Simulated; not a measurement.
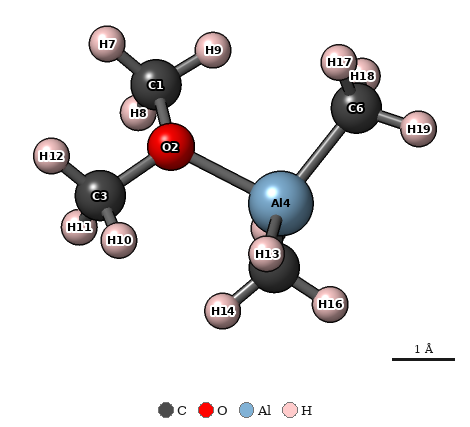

*The structure as given in the input (ball-and-stick view, seen at a tilt; atoms are numbered from 1 in the order of the input). Sticks mark near contacts.*

## Run report: C4H13AlO, molecular dynamics (part 1 of 3)

The run: molecular dynamics of C4H13AlO. Method and program: RKS revPBE/6-31G*.

The geometry comes from this level: PBE0-D4/def2-TZVP. Figures and captions count atoms from 1; the log counts them from 0 in places.

## Input file
```yaml
crystal:
  periodic: [false, false, false]
  atoms:
    - {symbol: C, position_ang: [0.326342, -1.575744, 0.843181]}
    - {symbol: O, position_ang: [0.922332, -0.423481, 0.260484]}
    - {symbol: C, position_ang: [1.953163, -0.736091, -0.669702]}
    - {symbol: Al, position_ang: [-0.241127, 1.158374, -0.145764]}
    - {symbol: C, position_ang: [-1.340469, 0.446190, -1.625182]}
    - {symbol: C, position_ang: [-1.118693, 1.441636, 1.598149]}
    - {symbol: H, position_ang: [1.092349, -2.156697, 1.362375]}
    - {symbol: H, position_ang: [-0.149734, -2.188736, 0.072460]}
    - {symbol: H, position_ang: [-0.419498, -1.226620, 1.554112]}
    - {symbol: H, position_ang: [2.334144, 0.211483, -1.045583]}
    - {symbol: H, position_ang: [1.552423, -1.333234, -1.493889]}
    - {symbol: H, position_ang: [2.746022, -1.287610, -0.158685]}
    - {symbol: H, position_ang: [0.955325, 2.151320, -0.556271]}
    - {symbol: H, position_ang: [-0.745634, 0.128217, -2.488660]}
    - {symbol: H, position_ang: [-1.963542, -0.403775, -1.323647]}
    - {symbol: H, position_ang: [-2.029334, 1.214393, -1.994793]}
    - {symbol: H, position_ang: [-0.410469, 1.429078, 2.433781]}
    - {symbol: H, position_ang: [-1.910843, 0.717937, 1.819419]}
    - {symbol: H, position_ang: [-1.594458, 2.429060, 1.614617]}
basis:
  gaussian: {orbitals: "6-31G*"}
hamiltonian: {xc: {name: revPBE}}
md: {timestep: 2 fs, n_steps: 30, ensemble: nvt_langevin, temperature: 1500, initial_velocities: maxwell_boltzmann, friction: 0.01, seed: 736}
```

Machine: 4 threads of Arm Neoverse V2, 23 GiB of memory available, shared host.

Launch command:
```bash
dft run in.yaml --threads 4 --pin off --events-out ev --progress --plain --max-ram 11315MiB
```

## Output
```
Functional definition: revPBE
  name "revPBE"
  cite "Zhang & Yang, Phys. Rev. Lett. 80, 890 (1998) doi:10.1103/PhysRevLett.80.890"
  cite "Perdew, Burke & Ernzerhof, Phys. Rev. Lett. 77, 3865 (1996) doi:10.1103/PhysRevLett.77.3865"
  parameter kappa = 1.245
  parameter beta = 0.06672455060314922
  exchange = pbe_x(kappa = kappa, mu = beta*pi^2/3)
  correlation = pbe_c(beta = beta)
1595 factors; their error is unknown
mean field evaluation 1: about -12984.0251 eV, gradient 8.2e1 eV
mean field evaluation 2: about -12966.5412 eV, gradient 1.1e2 eV
mean field evaluation 4: about -13000.0012 eV, gradient 8.5e0 eV
mean field evaluation 8: about -13000.1258 eV, gradient 4.3e-1 eV
mean field evaluation 16: about -13000.0403 eV, gradient 1.8e-3 eV
mean field -13000.04032159 eV, -477.7426700744 hartree, gradient 3.8e-5 eV, S^2 0.000000; 0 other end points of the search recorded, 0 dependent functions left out
the calculation of the forces begins
reference -13000.04037042 eV, -477.7426718690 hartree; 29, 29 occupied and 91, 91 virtual orbitals, 1595 factors
md step     0: t =     0.00 fs  T =  1421.1 K  F+E_penalty+E_count = -13000.04032159 eV  E_kin = 3.490020 eV  (29 SCF iters)
these checks for a lower state are left out or cut short: starts, cluster_reference, orbital_swaps, neighbouring_geometries, increment
1595 factors; their error is unknown
mean field -12998.30365266 eV, -477.6788486686 hartree, gradient 1.4e-5 eV, S^2 0.000000; 0 other end points of the search recorded, 0 dependent functions left out
the calculation of the forces begins
reference -12998.30370172 eV, -477.6788504714 hartree; 29, 29 occupied and 91, 91 virtual orbitals, 1595 factors
md step     1: t =     2.00 fs  T =   919.6 K  F+E_penalty+E_count = -12998.30365266 eV  E_kin = 2.258451 eV  (27 SCF iters)
[... from here on the SCF iterations and repeated set-up lines of each step are left out, up to the last step ...]
md step     2: t =     4.00 fs  T =  1013.9 K  F+E_penalty+E_count = -12998.56838039 eV  E_kin = 2.489969 eV  (30 SCF iters)
md step     3: t =     6.00 fs  T =   888.4 K  F+E_penalty+E_count = -12998.21338839 eV  E_kin = 2.181876 eV  (29 SCF iters)
md step     4: t =     8.00 fs  T =   745.6 K  F+E_penalty+E_count = -12997.78093044 eV  E_kin = 1.831150 eV  (30 SCF iters)
md step     5: t =    10.00 fs  T =   994.3 K  F+E_penalty+E_count = -12998.57124289 eV  E_kin = 2.441951 eV  (29 SCF iters)
md step     6: t =    12.00 fs  T =   839.6 K  F+E_penalty+E_count = -12998.18986556 eV  E_kin = 2.062080 eV  (35 SCF iters)
md step     7: t =    14.00 fs  T =   657.3 K  F+E_penalty+E_count = -12997.71692502 eV  E_kin = 1.614258 eV  (29 SCF iters)
md step     8: t =    16.00 fs  T =   660.6 K  F+E_penalty+E_count = -12997.83768305 eV  E_kin = 1.622274 eV  (30 SCF iters)
md step     9: t =    18.00 fs  T =   645.0 K  F+E_penalty+E_count = -12997.34351285 eV  E_kin = 1.584097 eV  (29 SCF iters)
md step    10: t =    20.00 fs  T =   912.2 K  F+E_penalty+E_count = -12997.86745376 eV  E_kin = 2.240226 eV  (30 SCF iters)
md step    11: t =    22.00 fs  T =  1203.7 K  F+E_penalty+E_count = -12998.58042151 eV  E_kin = 2.956335 eV  (34 SCF iters)
md step    12: t =    24.00 fs  T =   959.5 K  F+E_penalty+E_count = -12997.56786474 eV  E_kin = 2.356382 eV  (29 SCF iters)
md step    13: t =    26.00 fs  T =  1252.9 K  F+E_penalty+E_count = -12998.60454193 eV  E_kin = 3.077047 eV  (29 SCF iters)
md step    14: t =    28.00 fs  T =   959.4 K  F+E_penalty+E_count = -12997.68239162 eV  E_kin = 2.356166 eV  (30 SCF iters)
md step    15: t =    30.00 fs  T =  1097.5 K  F+E_penalty+E_count = -12998.09324332 eV  E_kin = 2.695378 eV  (30 SCF iters)
md step    16: t =    32.00 fs  T =  1111.2 K  F+E_penalty+E_count = -12998.17841182 eV  E_kin = 2.728918 eV  (29 SCF iters)
md step    17: t =    34.00 fs  T =  1081.7 K  F+E_penalty+E_count = -12998.13270828 eV  E_kin = 2.656540 eV  (35 SCF iters)
md step    18: t =    36.00 fs  T =   952.7 K  F+E_penalty+E_count = -12997.99440919 eV  E_kin = 2.339780 eV  (29 SCF iters)
md step    19: t =    38.00 fs  T =   788.9 K  F+E_penalty+E_count = -12997.53650924 eV  E_kin = 1.937435 eV  (30 SCF iters)
md step    20: t =    40.00 fs  T =   639.3 K  F+E_penalty+E_count = -12997.21318275 eV  E_kin = 1.570063 eV  (29 SCF iters)
md step    21: t =    42.00 fs  T =   862.6 K  F+E_penalty+E_count = -12997.59758231 eV  E_kin = 2.118525 eV  (29 SCF iters)
md step    22: t =    44.00 fs  T =   912.5 K  F+E_penalty+E_count = -12998.03648848 eV  E_kin = 2.241140 eV  (30 SCF iters)
md step    23: t =    46.00 fs  T =   920.8 K  F+E_penalty+E_count = -12997.77677006 eV  E_kin = 2.261425 eV  (30 SCF iters)
md step    24: t =    48.00 fs  T =   960.0 K  F+E_penalty+E_count = -12997.78970401 eV  E_kin = 2.357758 eV  (29 SCF iters)
md step    25: t =    50.00 fs  T =   792.2 K  F+E_penalty+E_count = -12997.20842594 eV  E_kin = 1.945610 eV  (30 SCF iters)
md step    26: t =    52.00 fs  T =   934.6 K  F+E_penalty+E_count = -12997.49830746 eV  E_kin = 2.295244 eV  (30 SCF iters)
md step    27: t =    54.00 fs  T =  1016.1 K  F+E_penalty+E_count = -12997.60852058 eV  E_kin = 2.495485 eV  (30 SCF iters)
md step    28: t =    56.00 fs  T =  1139.7 K  F+E_penalty+E_count = -12997.99802797 eV  E_kin = 2.799018 eV  (30 SCF iters)
md step    29: t =    58.00 fs  T =  1081.4 K  F+E_penalty+E_count = -12998.16607141 eV  E_kin = 2.655741 eV  (29 SCF iters)
these checks for a lower state are left out or cut short: starts, cluster_reference, orbital_swaps, neighbouring_geometries, increment
1595 factors; their error is unknown
mean field -12997.36229970 eV, -477.6442545856 hartree, gradient 7.2e-6 eV, S^2 0.000000; 0 other end points of the search recorded, 0 dependent functions left out
the calculation of the forces begins
reference -12997.36235006 eV, -477.6442564361 hartree; 29, 29 occupied and 91, 91 virtual orbitals, 1595 factors
1595 factors; their error is unknown
mean field evaluation 256: about -12997.4531 eV, gradient 3.3e-1 eV
mean field -12997.36229970 eV, -477.6442545856 hartree, gradient 1.4e-5 eV, S^2 0.000000; 1 other end points of the search recorded, 0 dependent functions left out
the calculation of the forces begins
reference -12997.36235006 eV, -477.6442564361 hartree; 29, 29 occupied and 91, 91 virtual orbitals, 1595 factors
md step    30: t =    60.00 fs  T =   807.3 K  F+E_penalty+E_count = -12997.36229970 eV  E_kin = 1.982716 eV  (32 SCF iters)
```

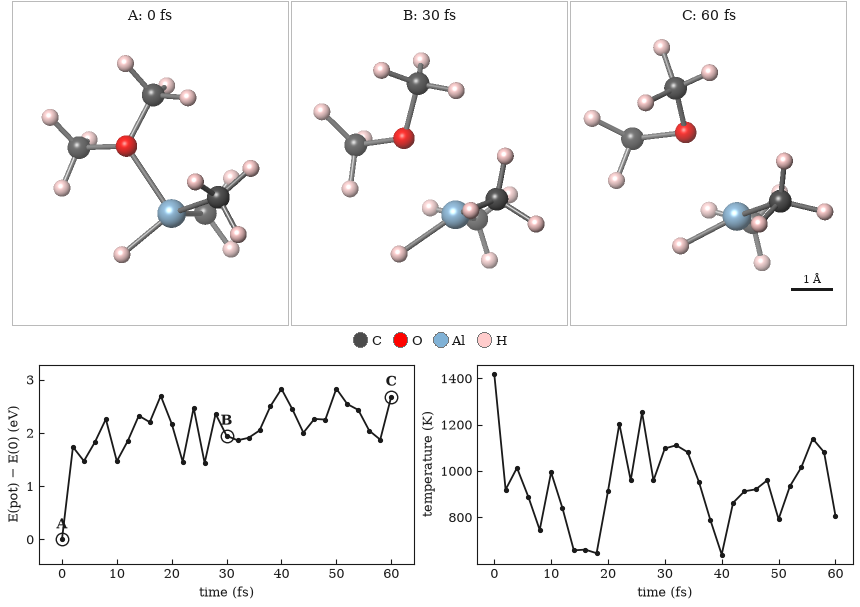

*Frames of the molecular dynamics (ball-and-stick, seen at a tilt) above the curves, on which the letters mark them.*

The trajectory kept here has 31 frames over 60 fs. The temperature starts at 1421 K, ranges from 639 to 1421 K and averages 944 K over the second half. The potential energy ends 2.678 eV above its first value. After an unweighted best fit of the last frame on the first, the root-mean-square displacement is 0.77 Å, and H8 has moved furthest (1.43 Å).

```
Total energy: -12997.36235006 eV, -477.6442564361 hartree
Atom 0 at     0.975891    -1.694932     1.107615 Å, force     4.353822    -0.233625     0.101699 eV/Å
Atom 1 at     0.615845    -0.897302    -0.038157 Å, force     1.691956    -1.611197     0.835380 eV/Å
Atom 2 at     1.793183    -1.070245    -0.872651 Å, force     4.267876     3.605337     2.856287 eV/Å
Atom 3 at    -0.411579     1.363434     0.029438 Å, force     0.444647    -0.232904     0.657842 eV/Å
Atom 4 at    -1.157168     0.986161    -1.767905 Å, force     3.289764    -1.229555     0.344699 eV/Å
Atom 5 at    -1.155400     1.622234     1.919947 Å, force     0.447201     1.126561     1.022529 eV/Å
Atom 6 at     1.914244    -1.133610     1.835842 Å, force    -2.343348    -1.788180    -2.211149 eV/Å
Atom 7 at     1.157780    -2.839381     0.865816 Å, force     0.698228     2.052994    -0.213414 eV/Å
Atom 8 at     0.206138    -1.856118     1.724491 Å, force    -3.893998     0.450443     2.791879 eV/Å
Atom 9 at     2.289429    -0.054390    -0.999664 Å, force    -1.079146    -0.239744    -0.340663 eV/Å
Atom 10 at     1.576916    -1.426667    -1.787839 Å, force    -1.102058    -1.770411    -3.492695 eV/Å
Atom 11 at     2.831629    -1.518841    -0.451428 Å, force    -2.763631    -0.239137    -0.167860 eV/Å
Atom 12 at     1.047066     1.992524    -0.141109 Å, force     0.342345     0.243055     0.079086 eV/Å
Atom 13 at    -0.203486     0.446621    -2.268226 Å, force    -1.841214     1.182300     0.708631 eV/Å
Atom 14 at    -1.915234     0.254191    -1.746446 Å, force    -1.542266    -1.023868    -0.299549 eV/Å
Atom 15 at    -1.394476     1.854338    -2.335064 Å, force    -0.445367     0.955499    -0.848189 eV/Å
Atom 16 at    -0.436634     2.374480     2.529662 Å, force    -1.645071    -0.886975    -1.503005 eV/Å
Atom 17 at    -1.217799     0.830272     2.682172 Å, force     0.208480    -0.779120    -0.307907 eV/Å
Atom 18 at    -2.240494     1.954430     1.910360 Å, force     0.911780     0.418526    -0.013601 eV/Å
Dipole moment:     0.243557    -0.637729     0.068448 e Å
```

## Trajectory as extended XYZ (Å, eV, eV/Å), 25 of the 31 frames kept, from step=0 to step=30
```
19
Properties=species:S:1:pos:R:3:forces:R:3 step=0 time_fs=0.0 energy=-13000.04032 temperature=1421.1
C     0.3263   -1.5757    0.8432   -0.1857  -0.3766   0.1615
O     0.9223   -0.4235    0.2605    0.0874   0.4862   0.3320
C     1.9532   -0.7361   -0.6697    0.3119  -0.1276  -0.3001
Al   -0.2411    1.1584   -0.1458   -0.1399   0.3276  -0.0944
C    -1.3405    0.4462   -1.6252    0.0378   0.0360   0.0284
C    -1.1187    1.4416    1.5981    0.0389   0.0064  -0.0407
H     1.0923   -2.1567    1.3624    0.2660  -0.2381   0.2062
H    -0.1497   -2.1887    0.0725   -0.1838  -0.2652  -0.2445
H    -0.4195   -1.2266    1.5541   -0.2303   0.1085   0.2344
H     2.3341    0.2115   -1.0456    0.1341   0.3168  -0.1140
H     1.5524   -1.3332   -1.4939   -0.0927  -0.2227  -0.3232
H     2.7460   -1.2876   -0.1587    0.3173  -0.2056   0.1652
H     0.9553    2.1513   -0.5563    0.1951   0.1821  -0.0601
H    -0.7456    0.1282   -2.4887    0.1671  -0.1185  -0.3239
H    -1.9635   -0.4038   -1.3236   -0.2312  -0.2889   0.0616
H    -2.0293    1.2144   -1.9948   -0.2500   0.2513  -0.1493
H    -0.4105    1.4291    2.4338    0.2149   0.0121   0.3188
H    -1.9108    0.7179    1.8194   -0.2838  -0.2258   0.1106
H    -1.5945    2.4291    1.6146   -0.1728   0.3419   0.0317
19
Properties=species:S:1:pos:R:3:forces:R:3 step=1 time_fs=2.0 energy=-12998.30365 temperature=919.6
C     0.3648   -1.6013    0.8636   -4.9162   0.6196  -1.9385
O     0.9021   -0.4299    0.2613    0.7767   0.0682  -0.5118
C     1.9673   -0.7529   -0.6906   -4.8821   3.6621  -4.6671
Al   -0.2459    1.1625   -0.1435   -0.0476   0.2940   0.0704
C    -1.3402    0.4818   -1.6372   -3.9554   0.0040   3.4438
C    -1.1088    1.4304    1.6123   -3.7165  -2.0966  -2.7619
H     1.1437   -2.0750    1.3377    1.9828  -1.8275   1.3928
H    -0.1622   -2.2846   -0.0475    1.1798   1.3731   2.5195
H    -0.4357   -1.2040    1.6392    1.3537  -1.0198  -1.4872
H     2.2583    0.2917   -1.0867    0.1305  -1.5396   0.5953
H     1.5203   -1.3509   -1.6183    0.7517   0.8660   1.7042
H     2.6550   -1.2732   -0.2193    4.0643  -2.6854   2.4369
H     1.0046    2.1124   -0.6372   -0.1378   0.0076   0.1451
H    -0.6966    0.1860   -2.3428    2.6494  -1.4606  -3.5004
H    -2.0332   -0.4165   -1.3510    1.0783   1.1305  -0.3702
H    -2.0396    1.2165   -2.0713    0.0957   0.1620  -0.0774
H    -0.5653    1.5358    2.4328    3.3763  -0.0856   4.1939
H    -1.9815    0.6756    1.9132    1.3729   1.3921  -0.7381
H    -1.5267    2.4169    1.6100   -1.1566   1.1360  -0.4494
19
Properties=species:S:1:pos:R:3:forces:R:3 step=2 time_fs=4.0 energy=-12998.56838 temperature=1013.9
C     0.3889   -1.6250    0.8760   -2.7963  -0.4243  -0.9727
O     0.8813   -0.4419    0.2580    1.1983  -0.0432  -1.1644
C     1.9664   -0.7559   -0.7250   -1.8796   1.4243  -1.8695
Al   -0.2483    1.1711   -0.1436    0.0477   0.2193   0.0833
C    -1.3533    0.5163   -1.6419   -1.0360  -1.0335  -0.0440
C    -1.1130    1.4140    1.6181   -1.2272  -0.1228   2.1828
H     1.2837   -2.0719    1.3476   -0.5522  -0.6383   0.1197
H    -0.1385   -2.3233   -0.0832    1.3205   1.4262   3.0363
H    -0.4187   -1.2177    1.6679    1.6179  -1.3057  -1.6457
H     2.1935    0.3200   -1.1188    0.4944  -1.8124   0.8276
H     1.5327   -1.3248   -1.6738    0.6215   0.6363   1.8679
H     2.7115   -1.3584   -0.1889    0.4008   0.3091  -0.2334
H     1.0397    2.0573   -0.7200   -0.3241  -0.0083   0.3269
H    -0.5446    0.2007   -2.3512   -0.7006  -0.1511  -0.1595
H    -2.0537   -0.3742   -1.3849    1.1864   0.8279  -0.3282
H    -2.0544    1.2010   -2.1713    0.5025   0.1139   0.0710
H    -0.5729    1.6375    2.5812    0.5577  -0.9148  -0.4638
H    -1.9965    0.6737    1.9824    1.5253   1.6242  -1.0495
H    -1.4961    2.4589    1.5973   -0.9571  -0.1268  -0.5850
```
